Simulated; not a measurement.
# C2H3FHfO2: single points with varied inputs

How do the results and run time of C2H3FHfO2 respond when the settings are drawn wide?

Method: the settings change from run to run; program: unnamed code, Gaussian basis.

## 1. The geometry

The structure was relaxed beforehand with PBE0-D4 in a triple-zeta def2 set. Hf takes a core potential in def2 sets; no spin-orbit term is included.

SMILES `C#[C][Hf]([OH])([OH])[F]`, 9 atoms, charge 0, spin multiplicity 1.

Atoms are counted from 1 here; the program's logs count them from 0.

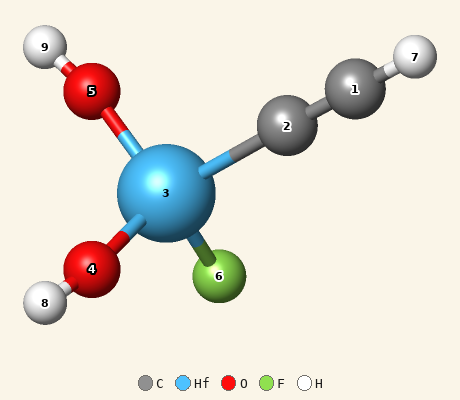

The structure; carbon grey, hafnium blue, oxygen red, fluorine green, hydrogen white; atoms are numbered from 1 in the order of the file.

## 2. rPW86-PBE/ANO-RCC-VTZP

Set apart from the defaults: finite nuclei, D4 dispersion, the search for lower states set to light.

Contents of in.yaml:

```yaml
crystal:
  periodic: [false, false, false]
  atoms:
    - {symbol: C, position_ang: [2.039795, 1.606655, 0.835720]}
    - {symbol: C, position_ang: [1.185835, 0.887210, 0.358937]}
    - {symbol: Hf, position_ang: [-0.337166, -0.414428, -0.541738]}
    - {symbol: O, position_ang: [-0.373502, -2.044766, 0.448030]}
    - {symbol: O, position_ang: [-2.002357, 0.515209, -0.497023]}
    - {symbol: F, position_ang: [0.151407, -0.772829, -2.354864]}
    - {symbol: H, position_ang: [2.790492, 2.238888, 1.254253]}
    - {symbol: H, position_ang: [-0.557133, -2.846132, 0.926436]}
    - {symbol: H, position_ang: [-2.897371, 0.830193, -0.429742]}
basis:
  gaussian: {orbitals: ANO-RCC-VTZP, nuclear_model: gaussian}
hamiltonian: {xc: {name: rPW86-PBE}, dispersion: d4}
scf: {lower_state_search: light}
output: {forces: true}
```

On the command line:

```console
$ dft run in.yaml --threads 4 --pin off --events-out ev --progress --plain --max-ram 10444MiB
```

What it wrote, shortened:

```text
Functional definition: rPW86-PBE
  name "rPW86-PBE"
  cite "Murray, Lee & Langreth, J. Chem. Theory Comput. 5, 2754 (2009) doi:10.1021/ct900365q"
  cite "Perdew, Burke & Ernzerhof, Phys. Rev. Lett. 77, 3865 (1996) doi:10.1103/PhysRevLett.77.3865"
  parent pbe
[...]
2179 factors; their error is unknown
[...]
mean field -419348.95877502 eV, -15410.7899900488 hartree, gradient 3.9e-5 eV, S^2 0.000000; 0 other end points of the search recorded, 0 dependent functions left out
[...]
reference -419348.95895957 eV, -15410.7899968309 hartree; 56, 56 occupied and 240, 240 virtual orbitals, 2179 factors
Total energy: -419349.14771889 eV, -15410.7969336079 hartree
Relativity: scalar
Atom 0 at     2.039795     1.606655     0.835720 Å, force     0.514540     0.435091     0.291645 eV/Å
Atom 1 at     1.185835     0.887210     0.358937 Å, force    -0.652945    -0.555445    -0.378941 eV/Å
Atom 2 at    -0.337166    -0.414428    -0.541738 Å, force     0.297057     0.280977     0.249251 eV/Å
Atom 3 at    -0.373502    -2.044766     0.448030 Å, force     0.101333     0.072675    -0.043248 eV/Å
Atom 4 at    -2.002357     0.515209    -0.497023 Å, force     0.121224     0.041784    -0.032380 eV/Å
Atom 5 at     0.151407    -0.772829    -2.354864 Å, force     0.092971    -0.067597    -0.343546 eV/Å
Atom 6 at     2.790492     2.238888     1.254253 Å, force     0.026391     0.022026     0.014174 eV/Å
Atom 7 at    -0.557133    -2.846132     0.926436 Å, force    -0.096015    -0.356932     0.210710 eV/Å
Atom 8 at    -2.897371     0.830193    -0.429742 Å, force    -0.404556     0.127422     0.032336 eV/Å
Dipole moment:    -0.419786    -0.125447     0.385431 e Å
```

Wall time 23 s (4 threads of Arm Neoverse V2, shared host); peak memory 1 GiB.

Largest force 0.937 eV/Å, dipole 2.80 D.

## 3. BLYP/def2-TZVP

Set apart from the defaults: charge +1, multiplicity 2, finite nuclei, D3(BJ) dispersion, high accuracy, the search for lower states set to off.

in.yaml, as its differences from that of step 2:

```diff
@@ -13,5 +13,8 @@
 basis:
-  gaussian: {orbitals: ANO-RCC-VTZP, nuclear_model: gaussian}
-hamiltonian: {xc: {name: rPW86-PBE}, dispersion: d4}
-scf: {lower_state_search: light}
+  gaussian: {orbitals: def2-TZVP, nuclear_model: gaussian}
+total_charge: 1
+magnetization: {spin_polarized: true, initial_magnetization: 1}
+hamiltonian: {xc: {name: BLYP}, dispersion: d3bj}
+accuracy: high
+scf: {lower_state_search: off}
 output: {forces: true}
```

The command is unchanged.

What it wrote, shortened:

```text
Functional definition: BLYP
  name "BLYP"
  cite "Becke, Phys. Rev. A 38, 3098 (1988) doi:10.1103/PhysRevA.38.3098"
  cite "Lee, Yang & Parr, Phys. Rev. B 37, 785 (1988) doi:10.1103/PhysRevB.37.785"
[...]
3592 factors; integrals over basis functions are off by at most 1.2e-6 eV
[...]
mean field -10237.48333750 eV, -376.2205734378 hartree, gradient 9.7e-9 eV, S^2 0.753469; 0 other end points of the search recorded, 0 dependent functions left out
[...]
reference -10237.48340100 eV, -376.2205757713 hartree; 26, 25 occupied and 187, 188 virtual orbitals, 3592 factors
Total energy: -10237.83798467 eV, -376.2336064807 hartree
Atom 0 at     2.039795     1.606655     0.835720 Å, force     2.249493     1.898852     1.266058 eV/Å
Atom 1 at     1.185835     0.887210     0.358937 Å, force    -1.758484    -1.455246    -0.910469 eV/Å
Atom 2 at    -0.337166    -0.414428    -0.541738 Å, force    -0.003421    -0.547641    -1.476765 eV/Å
Atom 3 at    -0.373502    -2.044766     0.448030 Å, force     0.120531     0.237073     0.081808 eV/Å
Atom 4 at    -2.002357     0.515209    -0.497023 Å, force     0.227540     0.068552     0.142894 eV/Å
Atom 5 at     0.151407    -0.772829    -2.354864 Å, force     0.020980     0.089856     0.207117 eV/Å
Atom 6 at     2.790492     2.238888     1.254253 Å, force     0.279895     0.234296     0.152114 eV/Å
Atom 7 at    -0.557133    -2.846132     0.926436 Å, force    -0.145209    -0.927326     0.513350 eV/Å
Atom 8 at    -2.897371     0.830193    -0.429742 Å, force    -0.991326     0.401582     0.023894 eV/Å
Dipole moment:     0.275708     0.558876     1.039966 e Å
Checks for a lower state left out: stability, starts, cluster_reference, orbital_swaps, neighbouring_geometries, increment
```

It took 12 s on 4 threads of Arm Neoverse V2, shared host; peak memory 0.85 GiB.

Largest force 3.204 eV/Å, ⟨S²⟩ 0.753.

## 4. CAM-B3LYP/def2-TZVPD

Options: atoms shaken by 0.03 Å, D3(BJ) with three-body dispersion.

Contents of in.yaml:

```yaml
crystal:
  periodic: [false, false, false]
  atoms:
    - {symbol: C, position_ang: [2.025927, 1.600791, 0.766976]}
    - {symbol: C, position_ang: [1.188055, 0.875474, 0.353743]}
    - {symbol: Hf, position_ang: [-0.370187, -0.407696, -0.550577]}
    - {symbol: O, position_ang: [-0.389821, -2.018303, 0.483119]}
    - {symbol: O, position_ang: [-2.100488, 0.582561, -0.481080]}
    - {symbol: F, position_ang: [0.122950, -0.781572, -2.332227]}
    - {symbol: H, position_ang: [2.802457, 2.259465, 1.287228]}
    - {symbol: H, position_ang: [-0.577518, -2.889717, 0.870948]}
    - {symbol: H, position_ang: [-2.906574, 0.849411, -0.407829]}
basis:
  gaussian: {orbitals: def2-TZVPD}
hamiltonian: {xc: {name: CAM-B3LYP}, dispersion: d3bjatm}
```

The command is unchanged.

What it wrote, shortened:

```text
Functional definition: CAM-B3LYP
  name "CAM-B3LYP"
  cite "Yanai, Tew & Handy, Chem. Phys. Lett. 393, 51 (2004) doi:10.1016/j.cplett.2004.06.011"
  cite "Iikura, Tsuneda, Yanai & Hirao, J. Chem. Phys. 115, 3540 (2001) doi:10.1063/1.1383587"
  cite "Becke, Phys. Rev. A 38, 3098 (1988) doi:10.1103/PhysRevA.38.3098"
  cite "Lee, Yang & Parr, Phys. Rev. B 37, 785 (1988) doi:10.1103/PhysRevB.37.785"
  cite "Vosko, Wilk & Nusair, Can. J. Phys. 58, 1200 (1980) doi:10.1139/p80-159"
[...]
  # Exact exchange under (alpha + beta erf(omega r))/r, Becke's under what is left of 1/r.
[...]
1471 factors; their error is unknown
501 factors; integrals over basis functions are off by at most 2.5e-5 eV
[...]
mean field -10244.46578810 eV, -376.4771737644 hartree, gradient 2.7e-5 eV, S^2 0.000000; 0 other end points of the search recorded, 0 dependent functions left out
reference -10244.46595321 eV, -376.4771798321 hartree; 26, 26 occupied and 238, 238 virtual orbitals, 1471 factors
Total energy: -10244.61570109 eV, -376.4826829651 hartree
```

Run time: 4.4 s. Hardware: 4 threads of Arm Neoverse V2, shared host; peak memory 0.7 GiB.

## 5. wB97X/def2-mTZVP

Options: high accuracy.

Contents of in.yaml:

```yaml
crystal:
  periodic: [false, false, false]
  atoms:
    - {symbol: C, position_ang: [2.039795, 1.606655, 0.835720]}
    - {symbol: C, position_ang: [1.185835, 0.887210, 0.358937]}
    - {symbol: Hf, position_ang: [-0.337166, -0.414428, -0.541738]}
    - {symbol: O, position_ang: [-0.373502, -2.044766, 0.448030]}
    - {symbol: O, position_ang: [-2.002357, 0.515209, -0.497023]}
    - {symbol: F, position_ang: [0.151407, -0.772829, -2.354864]}
    - {symbol: H, position_ang: [2.790492, 2.238888, 1.254253]}
    - {symbol: H, position_ang: [-0.557133, -2.846132, 0.926436]}
    - {symbol: H, position_ang: [-2.897371, 0.830193, -0.429742]}
basis:
  gaussian: {orbitals: def2-mTZVP}
hamiltonian: {xc: {name: wB97X}}
accuracy: high
output: {forces: true}
```

The command is unchanged.

What it wrote, shortened:

```text
Functional definition: wB97X
  name "wB97X"
  cite "Chai & Head-Gordon, J. Chem. Phys. 128, 084106 (2008) doi:10.1063/1.2834918"
  cite "Becke, J. Chem. Phys. 107, 8554 (1997) doi:10.1063/1.475007"
[...]
  # The coefficients of nought are those of the uniform gas.
[...]
      + exact_x_lr(omega)
[...]
      + integral(e_c_pw_opposite_spin*poly(b97_u_opposite, 1, cos1, cos2, cos3, cos4))
2918 factors; integrals over basis functions are off by at most 1.0e-7 eV
545 factors; integrals over basis functions are off by at most 7.5e-9 eV
[...]
mean field -10246.04111654 eV, -376.5350660168 hartree, gradient 7.9e-8 eV, S^2 0.000000; 0 other end points of the search recorded, 0 dependent functions left out
[...]
reference -10246.04111239 eV, -376.5350658641 hartree; 26, 26 occupied and 124, 124 virtual orbitals, 2918 factors
Total energy: -10246.04111239 eV, -376.5350658641 hartree
Atom 0 at     2.039795     1.606655     0.835720 Å, force    -0.272994    -0.232945    -0.160355 eV/Å
Atom 1 at     1.185835     0.887210     0.358937 Å, force     0.422051     0.353942     0.231373 eV/Å
Atom 2 at    -0.337166    -0.414428    -0.541738 Å, force     0.015109     0.039310     0.080481 eV/Å
Atom 3 at    -0.373502    -2.044766     0.448030 Å, force     0.098120    -0.117703     0.065471 eV/Å
Atom 4 at    -2.002357     0.515209    -0.497023 Å, force    -0.070599     0.147841    -0.033218 eV/Å
Atom 5 at     0.151407    -0.772829    -2.354864 Å, force     0.087684    -0.061912    -0.319031 eV/Å
Atom 6 at     2.790492     2.238888     1.254253 Å, force     0.013709     0.013010     0.011600 eV/Å
Atom 7 at    -0.557133    -2.846132     0.926436 Å, force    -0.082797    -0.170790     0.098559 eV/Å
Atom 8 at    -2.897371     0.830193    -0.429742 Å, force    -0.210284     0.029248     0.025120 eV/Å
Dipole moment:    -0.453872    -0.138777     0.408106 e Å
```

Wall time 23 s (4 threads of Arm Neoverse V2, shared host); peak memory 1.1 GiB.

Largest force 0.597 eV/Å, dipole 3.01 D.

## 6. revPBE/def2-SVP

Options: atoms shaken by 0.08 Å, density fitting with def2-universal-jkfit, D4 dispersion, the search for lower states set to off.

Contents of in.yaml:

```yaml
crystal:
  periodic: [false, false, false]
  atoms:
    - {symbol: C, position_ang: [2.069200, 1.641981, 0.836415]}
    - {symbol: C, position_ang: [1.134171, 0.840788, 0.395899]}
    - {symbol: Hf, position_ang: [-0.345927, -0.365022, -0.524325]}
    - {symbol: O, position_ang: [-0.293899, -2.170856, 0.275861]}
    - {symbol: O, position_ang: [-2.099012, 0.480219, -0.418540]}
    - {symbol: F, position_ang: [0.198750, -0.725728, -2.357322]}
    - {symbol: H, position_ang: [2.769550, 2.224453, 1.396901]}
    - {symbol: H, position_ang: [-0.482630, -2.907008, 1.015347]}
    - {symbol: H, position_ang: [-2.848950, 0.773675, -0.423002]}
basis:
  gaussian: {orbitals: def2-SVP, fitting: {mean_field: def2-universal-jkfit}}
hamiltonian: {xc: {name: revPBE}, dispersion: d4}
scf: {lower_state_search: off}
output: {forces: true}
```

Same command.

What it wrote, shortened:

```text
Functional definition: revPBE
  name "revPBE"
  cite "Zhang & Yang, Phys. Rev. Lett. 80, 890 (1998) doi:10.1103/PhysRevLett.80.890"
  cite "Perdew, Burke & Ernzerhof, Phys. Rev. Lett. 77, 3865 (1996) doi:10.1103/PhysRevLett.77.3865"
[...]
662 factors; integrals over basis functions are off by at most 2.1e-1 eV
[...]
mean field -10235.07992714 eV, -376.1322497362 hartree, gradient 1.5e-6 eV, S^2 0.000000; 0 other end points of the search recorded, 0 dependent functions left out
[...]
reference -10235.08002043 eV, -376.1322531644 hartree; 26, 26 occupied and 91, 91 virtual orbitals, 662 factors
Total energy: -10235.48641827 eV, -376.1471880094 hartree
Atom 0 at     2.069200     1.641981     0.836415 Å, force    -4.112704    -3.528738    -1.601627 eV/Å
Atom 1 at     1.134171     0.840788     0.395899 Å, force     4.432555     3.871822     2.097136 eV/Å
Atom 2 at    -0.345927    -0.365022    -0.524325 Å, force    -1.154309    -2.049596    -0.757445 eV/Å
Atom 3 at    -0.293899    -2.170856     0.275861 Å, force    -0.572353    -1.474716     2.239397 eV/Å
Atom 4 at    -2.099012     0.480219    -0.418540 Å, force    14.472995    -5.558893     0.100769 eV/Å
Atom 5 at     0.198750    -0.725728    -2.357322 Å, force    -0.129712     0.282617     0.331015 eV/Å
Atom 6 at     2.769550     2.224453     1.396901 Å, force     0.550183     0.462844     0.134388 eV/Å
Atom 7 at    -0.482630    -2.907008     1.015347 Å, force     0.567037     2.502881    -2.468772 eV/Å
Atom 8 at    -2.848950     0.773675    -0.423002 Å, force   -14.053692     5.491779    -0.074861 eV/Å
Dipole moment:    -0.325094     0.047590     0.534633 e Å
Checks for a lower state left out: stability, starts, cluster_reference, orbital_swaps, neighbouring_geometries, increment
```

Run time: 0.7 s. Hardware: 4 threads of Arm Neoverse V2, shared host.

Largest force 15.504 eV/Å, dipole 3.01 D.

[end of part 1 of 2]
